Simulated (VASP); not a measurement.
# A VASP study of Tl (LDA): structure first, properties next, part 3 of 4

Aim: relax Tl, then compute properties on the relaxed cell. The start is a computed cell from the Materials Project.

VASP 6.6.1; LDA; plane waves and PAW (Tl_d).

Still holding for the runs below: The k-mesh is coarse for a metal.

So far. Step 3 (Second relaxation): It ends with forces that vanish by symmetry and a pressure of -0.03 GPa. Step 4 (Single point with fields (LDA)): In this run the pressure is 0.23 GPa, small enough to go on. The relaxed cell has a = 3.425, c = 10.718 Å (conventional setting).

### Step 5. Band structure (LDA)

The mesh alone shows little of the dispersion and can miss band extrema, so KPOINTS_OPT adds a path through the symmetry points after the self-consistent cycle.

INCAR

```
SYSTEM = Tl
PREC = Accurate
ENCUT = 400
EDIFF = 1E-06
NELM = 100
ISMEAR = -1
SIGMA = 0.05
LREAL = .FALSE.
ALGO = Normal
GGA = CA
NBANDS = 40
LORBIT = 11
LWAVE = .FALSE.
LCHARG = .FALSE.
KPAR = 2
```

POSCAR

```
Tl
1.0
    3.4249901296      0.0000000000      0.0000000000
   -1.7124950648      2.9661284598      0.0000000000
    0.0000000000      0.0000000000     10.7182604934
Tl
4
Direct
    0.6666666667      0.3333333333      0.7500000000
    0.0000000000      0.0000000000      0.5000000000
    0.3333333333      0.6666666667      0.2500000000
    0.0000000000      0.0000000000      0.0000000000
```

KPOINTS

```
Automatic mesh
0
Gamma
8 8 2
0 0 0
```

KPOINTS_OPT

```
Line mode
16
Line-mode
Reciprocal
  0.00000000   0.00000000   0.00000000 GAMMA
  0.50000000   0.00000000   0.00000000 M

  0.50000000   0.00000000   0.00000000 M
  0.33333333   0.33333333   0.00000000 K

  0.33333333   0.33333333   0.00000000 K
  0.00000000   0.00000000   0.00000000 GAMMA

  0.00000000   0.00000000   0.00000000 GAMMA
  0.00000000   0.00000000   0.50000000 A

  0.00000000   0.00000000   0.50000000 A
  0.50000000   0.00000000   0.50000000 L

  0.50000000   0.00000000   0.50000000 L
  0.33333333   0.33333333   0.50000000 H

  0.33333333   0.33333333   0.50000000 H
  0.00000000   0.00000000   0.50000000 A

  0.50000000   0.00000000   0.50000000 L
  0.50000000   0.00000000   0.00000000 M

  0.33333333   0.33333333   0.00000000 K
  0.33333333   0.33333333   0.50000000 H
```

The projector-augmented-wave data sets are Tl_d (LDA family, release 64).

Started as:

```console
$ mpirun -np 2 vasp_std
```

The log of the run:

```text
[... set-up lines as in an earlier step ...]
 entering main loop
       N       E                     dE             d eps       ncg     rms          rms(c)
DAV:   1     0.257720321641E+03    0.25772E+03   -0.23515E+04  1648   0.998E+02
DAV:   2    -0.526684533177E+01   -0.26299E+03   -0.25595E+03  1816   0.265E+02
DAV:   3    -0.116411083744E+02   -0.63743E+01   -0.63307E+01  1888   0.366E+01
DAV:   4    -0.116814854963E+02   -0.40377E-01   -0.40374E-01  1720   0.334E+00
DAV:   5    -0.116820660923E+02   -0.58060E-03   -0.58059E-03  1856   0.398E-01    0.521E+00
DAV:   6    -0.115583352284E+02    0.12373E+00   -0.19301E-01  1720   0.252E+00    0.360E+00
DAV:   7    -0.115367457491E+02    0.21589E-01   -0.10829E-01  1832   0.185E+00    0.819E-01
DAV:   8    -0.115328280362E+02    0.39177E-02   -0.17174E-02  1704   0.725E-01    0.628E-02
DAV:   9    -0.115328424020E+02   -0.14366E-04   -0.12714E-04  1832   0.613E-02    0.169E-02
DAV:  10    -0.115328413243E+02    0.10778E-05   -0.12890E-05  1728   0.218E-02    0.818E-03
DAV:  11    -0.115328405904E+02    0.73385E-06   -0.32018E-06  1440   0.104E-02
   1 F= -.11532841E+02 E0= -.11515390E+02  d E =-.349019E-01
 Start KPOINTS_OPT (optional k-point list driver)
k-point batch [1-20\144]
       N       E                     dE             ncg
DAV:   1     0.251907320792E+04   -0.16422E+05     1616
DAV:   2    -0.301782027717E+04   -0.55369E+04     1792
DAV:   3    -0.315871635478E+04   -0.14090E+03     1912
DAV:   4    -0.315973174157E+04   -0.10154E+01     1672
DAV:   5    -0.315974683659E+04   -0.15095E-01     1840
DAV:   6    -0.315974715999E+04   -0.32340E-03     1728
DAV:   7    -0.315974716786E+04   -0.78710E-05     1776
DAV:   8    -0.315974716810E+04   -0.23888E-06     1080
[...]
k-point batch [141-144\144]
       N       E                     dE             ncg
DAV:   1     0.282471053638E+05   -0.66232E+04      320
DAV:   2     0.271735863376E+05   -0.10735E+04      376
DAV:   3     0.271446292525E+05   -0.28957E+02      384
DAV:   4     0.271444432215E+05   -0.18603E+00      376
DAV:   5     0.271444404606E+05   -0.27609E-02      384
DAV:   6     0.271444404043E+05   -0.56369E-04      384
DAV:   7     0.271444404030E+05   -0.12602E-05      320
DAV:   8     0.271444404030E+05   -0.54577E-07      256
```

Run time: 39 s. Hardware: 2 MPI ranks of Intel Xeon 6975P-C (Granite Rapids), shared host; peak memory 0.41 GiB.

OUTCAR, selected parts (step 5):

```text
   k-points           NKPTS =     20   k-points in BZ     NKDIM =     20   number of bands    NBANDS=     40

   NELECT =      52.0000    total number of electrons

 E-fermi :   6.7825

 k-point     2 :       0.1250   -0.0000    0.0000
  band No.  band energies     occupation
    ...
     21      -3.2764      2.00000
     22      -1.7302      2.00000
     23      -1.6926      2.00000
     24       2.1282      2.00000
     25       4.2380      2.00000
     26      10.7368      0.00000
     27      10.7810      0.00000
     28      12.1673      0.00000
     29      13.5235      0.00000
     30      13.5355      0.00000
    ...

  Total        0.2463144      0.2463144     -0.0432535      0.0000000     -0.0000000      0.0000000
  in kB        3.6243226      3.6243226     -0.6364413      0.0000000     -0.0000000      0.0000000
  external PRESSURE =       2.2040679 kB  Pullay stress =       0.0000000 kB

 POSITION                                       TOTAL-FORCE (eV/Angst)
 -----------------------------------------------------------------------------------
      1.71250      0.98871      8.03870         0.000000      0.000000     -0.000000
      0.00000      0.00000      5.35913         0.000000     -0.000000      0.000000
     -0.00000      1.97742      2.67957        -0.000000     -0.000000      0.000000
      0.00000      0.00000      0.00000         0.000000     -0.000000      0.000000
 -----------------------------------------------------------------------------------
    total drift:                               -0.000000      0.000000      0.000000

  FREE ENERGIE OF THE ION-ELECTRON SYSTEM (eV)
  ---------------------------------------------------
  free  energy   TOTEN  =       -11.5328405904 eV

  energy  without entropy=      -11.4979386775  energy(sigma->0) =      -11.51538963

[... 11 parts as in an earlier step ...]

[... 5 further parts left out ...]
```

Spin-orbit coupling is off here; with elements this heavy it splits and shifts levels by tenths of an eV or more.

This step gave:

| Item | Value |
| --- | --- |
| bands | 40 |
| pressure | 0.2204 GPa |

The electronic bands at the labelled points (eV, zero at the Fermi level; # counts the bands kept):

```csv
point,#3,#4,#5,#6,#7,#8,#9,#10
Γ,-8.80,-4.84,-2.95,3.87,3.90,8.00,8.00,9.05
M,-4.70,-3.96,-2.86,-2.54,-0.01,0.41,1.98,3.08
K,-4.39,-4.05,-1.02,-0.68,-0.68,-0.56,-0.56,2.05
Γ,-8.80,-4.84,-2.95,3.87,3.90,8.00,8.00,9.05
A,-6.85,-6.85,-0.22,-0.22,8.30,8.30,8.30,8.30
L,-4.63,-4.63,-1.74,-1.74,-1.09,-1.09,3.88,3.88
H,-4.37,-4.37,-1.31,-1.31,0.09,0.09,1.02,1.02
A,-6.85,-6.85,-0.22,-0.22,8.30,8.30,8.30,8.30
jump to L,-4.63,-4.63,-1.74,-1.74,-1.09,-1.09,3.88,3.88
M,-4.70,-3.96,-2.86,-2.54,-0.01,0.41,1.98,3.08
jump to K,-4.39,-4.05,-1.02,-0.68,-0.68,-0.56,-0.56,2.05
H,-4.37,-4.37,-1.31,-1.31,0.09,0.09,1.02,1.02
```

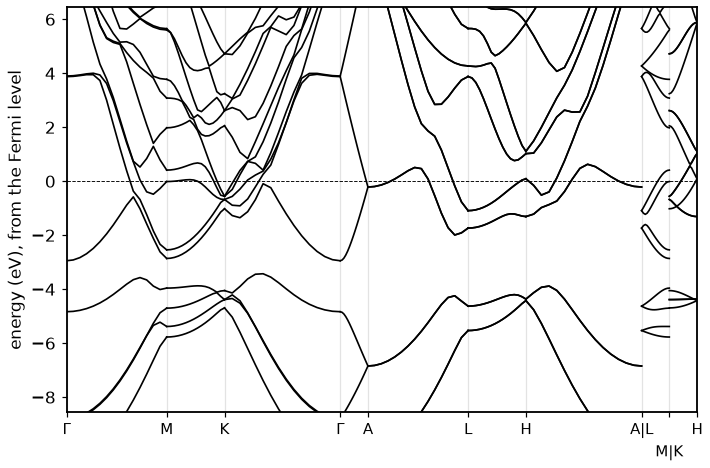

Electronic bands along the path.

There is no gap at this level.

### Step 6. Density of states (LDA)

Here the states are counted by energy and projected on the atoms. The mesh is finer than in the run before.

Edit INCAR of step 5 so:

```diff
@@ -5,3 +5,3 @@
 NELM = 100
-ISMEAR = -1
+ISMEAR = -5
 SIGMA = 0.05
@@ -15 +15,2 @@
 KPAR = 2
+NEDOS = 2001
```

POSCAR is that of step 5.

KPOINTS

```
Automatic mesh
0
Gamma
11 11 3
0 0 0
```

Started as:

```console
$ mpirun -np 2 vasp_std
```

The log of the run:

```text
[... set-up lines as in an earlier step ...]
 entering main loop
       N       E                     dE             d eps       ncg     rms          rms(c)
DAV:   1     0.265536705332E+03    0.26554E+03   -0.23522E+04  2608   0.996E+02
DAV:   2    -0.490600138038E+01   -0.27044E+03   -0.26251E+03  2840   0.269E+02
DAV:   3    -0.118068787969E+02   -0.69009E+01   -0.68726E+01  3000   0.378E+01
DAV:   4    -0.118515304585E+02   -0.44652E-01   -0.44745E-01  2736   0.350E+00
DAV:   5    -0.118521651385E+02   -0.63468E-03   -0.63552E-03  2952   0.419E-01    0.521E+00
DAV:   6    -0.117280735061E+02    0.12409E+00   -0.19237E-01  2744   0.250E+00    0.360E+00
DAV:   7    -0.117060622137E+02    0.22011E-01   -0.10828E-01  2824   0.185E+00    0.815E-01
DAV:   8    -0.117021737786E+02    0.38884E-02   -0.17099E-02  2720   0.718E-01    0.618E-02
DAV:   9    -0.117021830524E+02   -0.92738E-05   -0.12058E-04  2920   0.602E-02    0.171E-02
DAV:  10    -0.117021775090E+02    0.55434E-05   -0.12837E-05  2792   0.219E-02    0.888E-03
DAV:  11    -0.117021768847E+02    0.62432E-06   -0.37356E-06  2592   0.112E-02
   1 F= -.11702177E+02 E0= -.11702177E+02  d E =0.000000E+00
 -----------------------------------------------------------------------------
|                                                                             |
|           W    W    AA    RRRRR   N    N  II  N    N   GGGG   !!!           |
|           W    W   A  A   R    R  NN   N  II  NN   N  G    G  !!!           |
|           W    W  A    A  R    R  N N  N  II  N N  N  G       !!!           |
|           W WW W  AAAAAA  RRRRR   N  N N  II  N  N N  G  GGG   !            |
|           WW  WW  A    A  R   R   N   NN  II  N   NN  G    G                |
|           W    W  A    A  R    R  N    N  II  N    N   GGGG   !!!           |
|                                                                             |
|     Tetrahedron method does not include variations of the Fermi             |
|     occupations, so forces and stress will be inaccurate. We suggest        |
|     using a different smearing scheme ISMEAR = 1 or 2 for metals in         |
|     relaxations.                                                            |
|                                                                             |
 -----------------------------------------------------------------------------
```

It took 12 s on 2 MPI ranks; peak memory 0.38 GiB.

OUTCAR, selected parts (step 6):

```text
   k-points           NKPTS =     32   k-points in BZ     NKDIM =     32   number of bands    NBANDS=     40

   NELECT =      52.0000    total number of electrons

 E-fermi :   6.7913

 k-point     1 :       0.0000    0.0000    0.0000
  band No.  band energies     occupation
    ...
     21      -3.5896      2.00000
     22      -2.0402      2.00000
     23      -2.0236      2.00000
     24       1.9473      2.00000
     25       3.8462      2.00000
     26      10.6646      0.00000
     27      10.6824      0.00000
     28      14.7819      0.00000
     29      14.7819      0.00000
     30      15.8473      0.00000
    ...

  Total       -0.3318051     -0.3318051      0.6711633      0.0000000      0.0000000      0.0000000
  in kB       -4.8822504     -4.8822504      9.8756385      0.0000000      0.0000000      0.0000000
  external PRESSURE =       0.0370459 kB  Pullay stress =       0.0000000 kB

 POSITION                                       TOTAL-FORCE (eV/Angst)
 -----------------------------------------------------------------------------------
      1.71250      0.98871      8.03870         0.000000     -0.000000     -0.000000
      0.00000      0.00000      5.35913        -0.000000      0.000000     -0.000000
     -0.00000      1.97742      2.67957        -0.000000      0.000000      0.000000
      0.00000      0.00000      0.00000        -0.000000      0.000000     -0.000000
 -----------------------------------------------------------------------------------
    total drift:                               -0.000000      0.000000      0.000000

  FREE ENERGIE OF THE ION-ELECTRON SYSTEM (eV)
  ---------------------------------------------------
  free  energy   TOTEN  =       -11.7021768847 eV

  energy  without entropy=      -11.7021768847  energy(sigma->0) =      -11.70217688

[... 7 parts as in an earlier step ...]

[... 9 further parts left out ...]
```

With tetrahedra the forces and stress of a metal are not exact derivatives of the energy.

Numbers from this step:

```yaml
irreducible_k_points: 32
free_energy_toten: -11.70 eV
fermi_energy: 6.791 eV
pressure: 0.003705 GPa
dos_at_the_fermi_level: 2.268 states/eV/cell
```

The density of states has structure finer than the step of the table below, so its rows give means over 1 eV, whole bins alone (the curve runs from -12.0 to 3.58 eV). Peaks (eV: height): total -11.5: 62.5, -11.4: 49.5, -11.2: 62.9, -11.0: 50.9; Tl d -11.5: 59.2, -11.4: 47.1, -11.2: 60.8, -11.0: 49.9.

States under -12.0 eV and over 3.6 eV are left out. The density of states by energy, zero at the Fermi level; means over each step; values in states/eV/cell:

```
energy (eV)   total     Tl d
        -11    24.1     23.2
        -10   0.284  0.00377
         -9   0.647   0.0200
         -8   0.885   0.0369
         -7    1.16   0.0548
         -6    1.54   0.0797
         -5    1.79   0.0859
         -4    1.76   0.0566
         -3  0.0262   3.5e-4
         -2   0.877   0.0213
         -1    2.09   0.0692
          0    1.82   0.0640
          1    1.78   0.0785
          2    2.03    0.107
          3    2.03    0.118
```

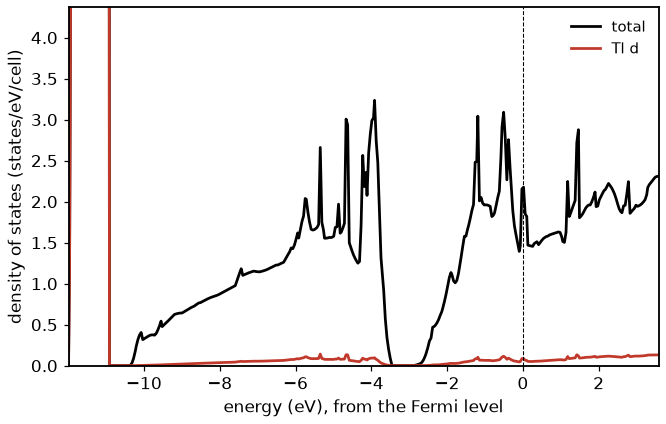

Density of states against energy. The peaks of deep states run off the scale.

The finer mesh and the other smearing move the Fermi level by +0.01 eV from the 8×8×2 run, a small shift, which tests the Fermi level alone.

### Step 7. Core levels (LDA)

ICORELEVEL = 1 prints the core eigenvalues in the potential of the ground state.

INCAR

```
SYSTEM = Tl
PREC = Accurate
ENCUT = 400
EDIFF = 1E-06
NELM = 100
ISMEAR = -1
SIGMA = 0.05
LREAL = .FALSE.
ALGO = Normal
GGA = CA
NBANDS = 32
LORBIT = 11
LWAVE = .FALSE.
LCHARG = .FALSE.
KPAR = 2
ICORELEVEL = 1
```

POSCAR is that of step 6.

KPOINTS

```
Automatic mesh
0
Gamma
8 8 2
0 0 0
```

Started as:

```console
$ mpirun -np 2 vasp_std
```

The log of the run:

```text
[... set-up lines as in an earlier step ...]
 entering main loop
       N       E                     dE             d eps       ncg     rms          rms(c)
DAV:   1     0.256329057494E+03    0.25633E+03   -0.24382E+04  1304   0.124E+03
DAV:   2    -0.598840287698E+01   -0.26232E+03   -0.25817E+03  1448   0.303E+02
DAV:   3    -0.116475689029E+02   -0.56592E+01   -0.56001E+01  1440   0.394E+01
DAV:   4    -0.116815372446E+02   -0.33968E-01   -0.33951E-01  1416   0.342E+00
DAV:   5    -0.116820658715E+02   -0.52863E-03   -0.52862E-03  1456   0.413E-01    0.521E+00
DAV:   6    -0.115583646236E+02    0.12370E+00   -0.23493E-01  1360   0.314E+00    0.359E+00
DAV:   7    -0.115367017997E+02    0.21663E-01   -0.13195E-01  1384   0.230E+00    0.819E-01
DAV:   8    -0.115328289362E+02    0.38729E-02   -0.19183E-02  1352   0.891E-01    0.571E-02
DAV:   9    -0.115328415081E+02   -0.12572E-04   -0.11467E-04  1536   0.703E-02    0.181E-02
DAV:  10    -0.115328413760E+02    0.13212E-06   -0.15255E-05  1408   0.268E-02    0.910E-03
DAV:  11    -0.115328405920E+02    0.78405E-06   -0.30390E-06   944   0.121E-02
   1 F= -.11532841E+02 E0= -.11515390E+02  d E =-.349021E-01
```

Wall time 6.8 s (2 MPI ranks); peak memory 0.33 GiB.

From OUTCAR (step 7):

```text
   NELECT =      52.0000    total number of electrons

 the core state eigenenergies are
   1-  1s -84968.8588  2s -15133.5738  2p -13034.2895  3s  -3605.9263  3p  -3000.7166
       3d  -2372.2568  4s   -795.4572  4p   -596.6756  4d   -363.2183  4f   -103.7407
       5s   -119.4429  5p    -64.8439
   2-  1s -84968.8888  2s -15133.6045  2p -13034.3204  3s  -3605.9581  3p  -3000.7485
       3d  -2372.2885  4s   -795.4909  4p   -596.7096  4d   -363.2525  4f   -103.7751
       5s   -119.4813  5p    -64.8838
   3-  1s -84968.8588  2s -15133.5738  2p -13034.2895  3s  -3605.9263  3p  -3000.7166
       3d  -2372.2568  4s   -795.4572  4p   -596.6756  4d   -363.2183  4f   -103.7407
       5s   -119.4429  5p    -64.8439
   4-  1s -84968.8888  2s -15133.6045  2p -13034.3204  3s  -3605.9581  3p  -3000.7485
       3d  -2372.2885  4s   -795.4909  4p   -596.7096  4d   -363.2525  4f   -103.7751
       5s   -119.4813  5p    -64.8838

 E-fermi :   6.7824

  Total        0.2527088      0.2527088     -0.0368904      0.0000000      0.0000000      0.0000000
  in kB        3.7184100      3.7184100     -0.5428137      0.0000000      0.0000000      0.0000000
  external PRESSURE =       2.2980021 kB  Pullay stress =       0.0000000 kB

 POSITION                                       TOTAL-FORCE (eV/Angst)
 -----------------------------------------------------------------------------------
      1.71250      0.98871      8.03870         0.000000      0.000000      0.000000
      0.00000      0.00000      5.35913         0.000000      0.000000     -0.000000
     -0.00000      1.97742      2.67957        -0.000000      0.000000      0.000000
      0.00000      0.00000      0.00000         0.000000      0.000000     -0.000000
 -----------------------------------------------------------------------------------
    total drift:                               -0.000000      0.000000      0.000000

  FREE ENERGIE OF THE ION-ELECTRON SYSTEM (eV)
  ---------------------------------------------------
  free  energy   TOTEN  =       -11.5328405920 eV

  energy  without entropy=      -11.4979385036  energy(sigma->0) =      -11.51538955

[... 16 parts as in an earlier step ...]

[... 1 further part left out ...]
```

These are scalar-relativistic Kohn-Sham levels of the ground state, with no core hole, so they are not binding energies.

Numbers from this step:

- bands: 32
- irreducible k-points: 20
- free energy (TOTEN): -11.53 eV
- Fermi energy: 6.782 eV
- pressure: 0.2298 GPa

Kohn-Sham core levels. Core levels, by row, the first 40 of 48 rows:

| atom | shell | level below the Fermi level (eV) |
| --- | --- | --- |
| Tl1 | 1s | 84976 |
| Tl1 | 2s | 15140 |
| Tl1 | 2p | 13041 |
| Tl1 | 3s | 3613 |
| Tl1 | 3p | 3008 |
| Tl1 | 3d | 2379 |
| Tl1 | 4s | 802.2 |
| Tl1 | 4p | 603.5 |
| Tl1 | 4d | 370 |
| Tl1 | 4f | 110.5 |
| Tl1 | 5s | 126.2 |
| Tl1 | 5p | 71.63 |
| Tl2 | 1s | 84976 |
| Tl2 | 2s | 15140 |
| Tl2 | 2p | 13041 |
| Tl2 | 3s | 3613 |
| Tl2 | 3p | 3008 |
| Tl2 | 3d | 2379 |
| Tl2 | 4s | 802.3 |
| Tl2 | 4p | 603.5 |
| Tl2 | 4d | 370 |
| Tl2 | 4f | 110.6 |
| Tl2 | 5s | 126.3 |
| Tl2 | 5p | 71.67 |
| Tl3 | 1s | 84976 |
| Tl3 | 2s | 15140 |
| Tl3 | 2p | 13041 |
| Tl3 | 3s | 3613 |
| Tl3 | 3p | 3008 |
| Tl3 | 3d | 2379 |
| Tl3 | 4s | 802.2 |
| Tl3 | 4p | 603.5 |
| Tl3 | 4d | 370 |
| Tl3 | 4f | 110.5 |
| Tl3 | 5s | 126.2 |
| Tl3 | 5p | 71.63 |
| Tl4 | 1s | 84976 |
| Tl4 | 2s | 15140 |
| Tl4 | 2p | 13041 |
| Tl4 | 3s | 3613 |

Atoms of one element give levels within 0.1 eV of each other.

[end of part 3 of 4]

[Lines on the potential files, build, host, timing and source positions are cut from VASP's logs without a mark.]

[Logs are printed without paths, hosts, clocks, repeated set-up lines and the standing remarks that a program may print on its own settings, such as how far it seeks lower states.]

[Hosts, paths, dates, database ids (printed as entryN), source tags and the programs' standing remarks are cut or masked in the printed files.]

[A measured line is paired with the nearest computed mode of its activity, which favours agreement.]

[In band tables of VASP the shares of atoms and orbitals are scaled to a sum of 1 inside the atoms' spheres.]
